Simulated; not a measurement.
# The hydrogen on a lattice site H_S in MgS (F-43m) at charge −1, part 2 of 2

Wanted: the geometry of H_S at charge −1 in MgS (F-43m), and the states that it brings. We take a cell of 54 host atoms with 1 S taken out and 1 H put in.

Plane-wave PAW DFT, r2SCAN; relaxation and single points of a defect supercell at fixed charge in a uniform background.

So far: The structure; Geometry, r2SCAN.

### 3. Single point on the relaxed structure

Level of this step: plane-wave PAW DFT, r2SCAN; single point of a charged defect supercell on the structure relaxed with r2SCAN; PAW set soft_1.

The relaxed structure is kept and the sampling changed to a 2×2×2 shifted mesh. This run also reports how far each state near the gap is spread.

The sampling is now a 2×2×2 shifted mesh.

File qm1.point/input.yaml:

```yaml
crystal:
  checkpoint: "../qm1.relax.run"
  host: checkpoint
total_charge: -1
basis:
  ecutwfc: 500
  xc_grid: 2
hamiltonian:
  xc: r2scan
  pseudopotentials: { kind: paw, paw: { folder: soft_1 } }
kpoints:
  mp_grid: { grid: [2, 2, 2], shift: [0.5, 0.5, 0.5] }
scf:
  occupations: { method: fermi_dirac, width: 0.01 }
  max_iter: 60
output:
  forces: true
  eigenvalues: true
  charged_corrections:
    epsilon: 4.14
    static_epsilon: 6.73
    defect_position: [0.416667, 0.416667, 0.416667]
  eigenstates: { localisation: true }
  populations: true
  band_densities: [{ bands: [v1, v1] }, { bands: [c1, c1] }]
  write_density: true
  write_potential: true
  volumetric_format: npy
  elf: true
checkpoint:
  read: "../qm1.relax.run"
  write: "../qm1.point.run"
  compress: false
  write_wavefunctions: false
  write_every: 100000
```

Command:

```sh
dft run input.yaml --threads 4 --pin off --max-ram 15073MiB --backend cpu --events-out ev --progress --plain --runs-dir out
```

Numbers of over 12 decimals in the logs are rounded to 6 here.

The program printed:

```text
[...]
crystal.checkpoint: the structure is that of <dir>, a `relax` run, at its step 21: its result, under r2scan at a charge of -1 e; 54 atoms read, 0 with a starting moment; crystal.structure_sha256 for this input is
[...]
Crystal: 54 atoms, lattice volume = 1226.153 Å³
Basis set: ecut = 500 eV, 30923 PW (Γ), exchange–correlation on 180×180×180 points (8 copies of the dense FFT grid, shifted against one another)
Bands: 268, of which v1, the nominal top of the filled ones, is band 214 counted from 1 (213 counted from 0)
Symmetry: 1 space group operations
[...]
k-points: 4 of 8 (time reversal used)
[...]
SCF iter   6: F=-75658.282191 eV  HF=-75658.282191 eV  |F-HF|=1.96e-9  |Δ(HF+E_count)|=   2.72e-8  Δρ=1.05e-6  dr2=1.91e-8  dr2_τ=9.35e-10  ethr=2.34e-11  ⟨swp⟩=21.0  Hψ=9902  notcnv=0
SCF 1 converged in 6 iterations: F = -75658.282191 eV  dr2 = 1.91e-8
[...]
SCF converged after 6 iterations
Free energy (F): -75658.282191 eV
[...]
Internal energy: -75658.282191 eV  (E = F + TS)
E sigma→0 (E₀):  -75658.282191 eV
Fermi energy:    5.792964 eV
[...]
--- Forces (eV/Å), atoms counted from 1 ---
  atom   1  Mg     0.00415780     0.00990385     0.00139030
  atom   2  S     -0.00097849    -0.00523825    -0.00767779
  [... 13 atoms left out ...]
  atom  16  S      0.00061665    -0.00865680     0.00524071
  [... 9 atoms left out ...]
  atom  26  S     -0.01231476    -0.02193398    -0.01691732
  atom  27  Mg     0.01485508     0.02562167     0.05678438
  atom  28  H      0.04336111     0.05082951     0.04248740
  atom  29  Mg    -0.03103646    -0.02234247     0.00828859
  atom  30  S     -0.01113424    -0.02101979    -0.00028796
  [... 1 atom left out ...]
  atom  32  S      0.01599752    -0.01256241     0.01186049
  atom  33  Mg    -0.05327358     0.02641181    -0.01694433
  [... 6 atoms left out ...]
  atom  40  S     -0.00857868     0.00009871     0.00910547
  [... 4 atoms left out ...]
  atom  45  Mg     0.02610643    -0.05385360    -0.02237103
  [... 9 atoms left out ...]
  max |Σ_I F_I| component: 9.11e-3 eV/Å
--- Charged-cell corrections in eV (Makov–Payne, q = -1.000 e, ε = 4.140 of the electrons, 6.730 with the ions) ---
[...]
E_corr1          = +0.469295  (monopole, q²α_M/2εL)
  F Makov-Payne    = n/a  (the rows are of the electrons' constant alone; dft place-levels tells what screens the charge)
[...]
--- Band table (eV) ---
[...]
[... further k-points left out ...]
--- Löwdin populations: 54 sites ---
  site symbol       q [e]
     0     Mg      8.5671
     1      S      7.3240
  [... 13 atoms left out ...]
    15      S      7.3319
  [... 9 atoms left out ...]
    25      S      7.3097
    26     Mg      8.6894
    27      H      1.7309
    28     Mg      8.7072
    29      S      7.3109
  [... 1 atom left out ...]
    31      S      7.3364
    32     Mg      8.8573
  [... 6 atoms left out ...]
    39      S      7.3320
  [... 4 atoms left out ...]
    44     Mg      8.8571
  [... 9 atoms left out ...]
  spilling = 0.008320 (of n_electrons = 428.000000)
--- Band densities, each state counted as filled ---
  window                                       electrons  max residual (eV)  cut levels
  bands: [v1, v1]                               2.000000             3.2e-9           0
  bands: [c1, c1]                               2.000000             4.7e-4           0
```

Elapsed: 2.2 min, on 4 threads of Arm Neoverse V2, shared host; peak memory 7.1 GiB.

Under r2SCAN at a 2×2×2 shifted mesh the largest force component on this structure is 0.06 eV/Å.

From eigenstates.tsv, first k-point; energies on the run's zero. The participation number counts the atoms that a state is spread over, of 54; bands count from 0.

```tsv
spin	band	energy (eV)	occupation	participation	largest share on	share
both	208	2.542	2.00	27.2	S30	0.08
both	209	2.558	2.00	21.5	S12	0.10
both	210	2.700	2.00	16.2	S36	0.13
both	211	2.711	2.00	14.2	S48	0.15
both	212	2.891	2.00	8.7	H28	0.26
both	213	4.504	2.00	8.0	Mg33	0.21
both	214	7.161	0.00	33.8	Mg27	0.10
both	215	7.403	0.00	40.7	Mg27	0.06
both	216	7.433	0.00	12.3	Mg33	0.17
both	217	7.522	0.00	24.1	Mg33	0.11
both	218	7.681	0.00	49.8	Mg13	0.03
```

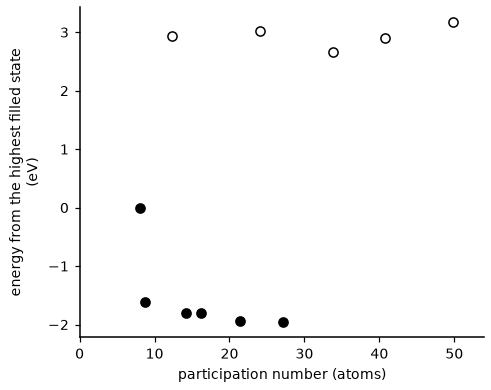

States next to the filling edge at the first k-point: energy against spread. Filled marks are occupied, open marks empty.

Under r2SCAN at the first k-point of a 2×2×2 shifted mesh, the highest filled state is spread over 8 of 54 atoms, and the lowest empty one, 2.66 eV above it, is spread over 34 of 54 atoms.

Löwdin populations of the atoms near the centre, and their excess over far atoms of the same element, which can also hold differences between inequivalent host sites (the log counts sites from 0):

```tsv
atom	distance from the centre (Å)	electrons	excess
Mg33	2.18	8.857	0.289
Mg45	2.18	8.857	0.289
Mg29	2.19	8.707	0.139
Mg27	2.23	8.689	0.121
H28	2.48	1.731	-
S26	3.89	7.310	-0.014
S30	3.92	7.311	-0.013
S16	3.95	7.332	0.008
```

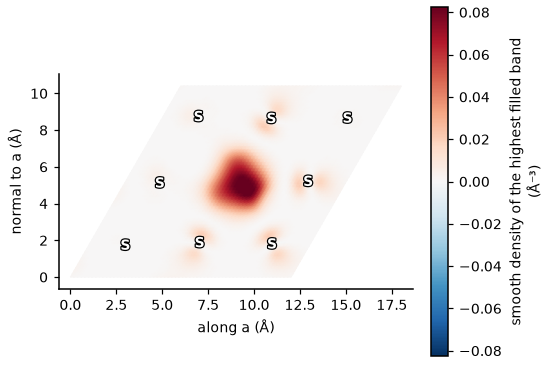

Smooth density of the highest filled band in the ac plane at fractional y = 0.417, through the centre, with atoms of S within 0.45 Å of it.

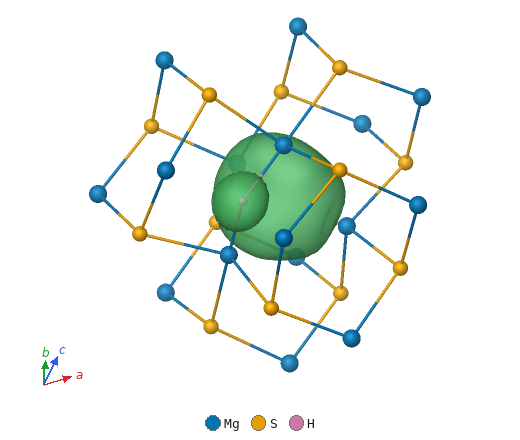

Surfaces of smooth density of the highest filled band = ±0.025 Å⁻³, which hold about 50 % of the integral of its size. The two colours are the two signs. Atoms within 5.5 Å of the centre are drawn.

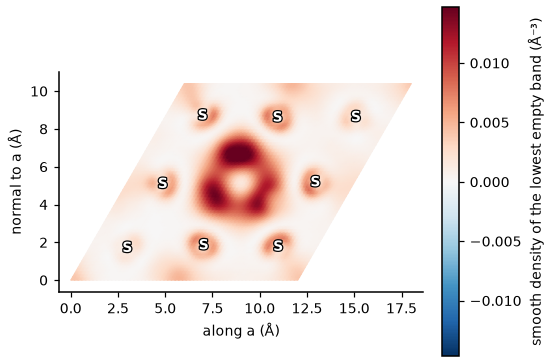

Smooth density of the lowest empty band in the ac plane at fractional y = 0.417, through the centre, with atoms of S within 0.45 Å of it.

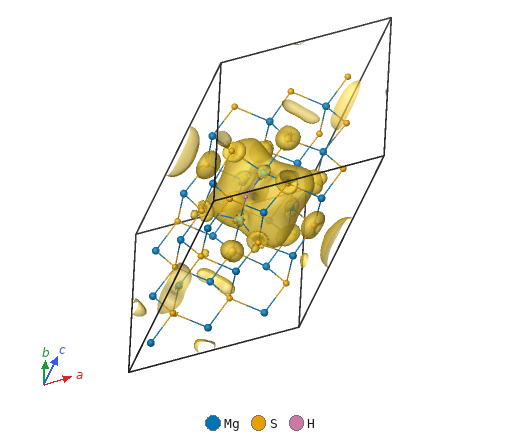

Surfaces of smooth density of the lowest empty band = ±0.0041 Å⁻³, which hold about 50 % of the integral of its size. The two colours are the two signs. H lies hidden behind other atoms in this view.

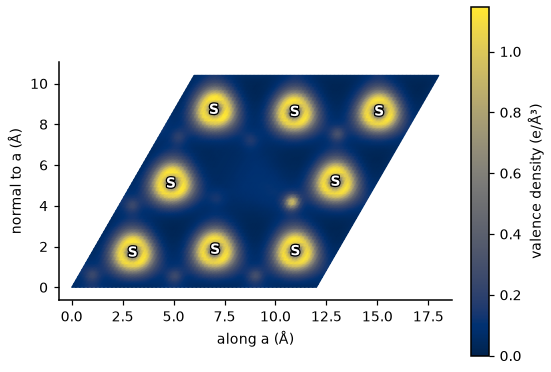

Valence density in the ac plane at fractional y = 0.417, through the centre, with atoms of S within 0.45 Å of it. It is the smooth field of the valence electrons, not physical close to the nuclei.

### 4. Results

| Property | Result |
| --- | --- |
| charge | −1 |
| total moment | none, the run has no spin polarisation |
| energy gained in the first finished relaxation of this state as set up | 2.76 eV, from the randomly displaced start |
| largest displacement from the ideal sites | 2.48 Å |
| neighbours of H28 | Mg 1.93, Mg 1.95, Mg 2.39, Mg 2.50, S 2.94, S 2.95, S 2.96, S 2.98 Å |
| correction by place-levels, image charge and alignment (r2SCAN) | 0.39 eV |
| move of H28 off its site | 2.48 Å |
| highest filled state at the first k-point | spread over 8 of 54 atoms |
| lowest empty state at the first k-point | 2.66 eV above it, spread over 34 of 54 atoms |

What this shows: At charge −1 the cell relaxes by 2.76 eV from its start (a figure that depends in part on that start) in its first finished relaxation; after the last one (r2SCAN) atoms stand up to 2.48 Å from the ideal sites; at the first k-point the highest filled state is spread over 8 of 54 atoms and the lowest empty one lies 2.66 eV above it. place-levels (r2SCAN) holds charge −1 at 0 μB, and puts (0/−1) at 3.19 eV above the valence top, with a gap of 4.14 eV. The energy fell by 2.756 eV from the randomly displaced start; against the sites as typed, H28 ends farthest off, by 2.48 Å, once the mean shift is taken out. H28 ends 2.48 Å from where it was put, so the defect's name tells the start alone. Against a neutral run at the same places, place-levels reads the difference in charge as narrow (0.75 Å where it is widest against the cell, wide from 1.70 Å); the carrier so read can be that of either run. What this leaves open: r2SCAN makes the gap too small and tends to spread out bound carriers.

[Logs are printed without paths, hosts, clocks, repeated set-up lines and the standing remarks that a program may print on its own settings, such as how far it seeks lower states.]

[Hosts, paths, dates, database ids (printed as entryN), source tags and the programs' standing remarks are cut or masked in the printed files.]

[A defect's name tells the site on which it was built; relaxed atoms can leave that site.]

[For some hosts the program warned that the k-mesh of the response run may be too coarse for force constants and the static dielectric constant; such warnings are not shown here.]
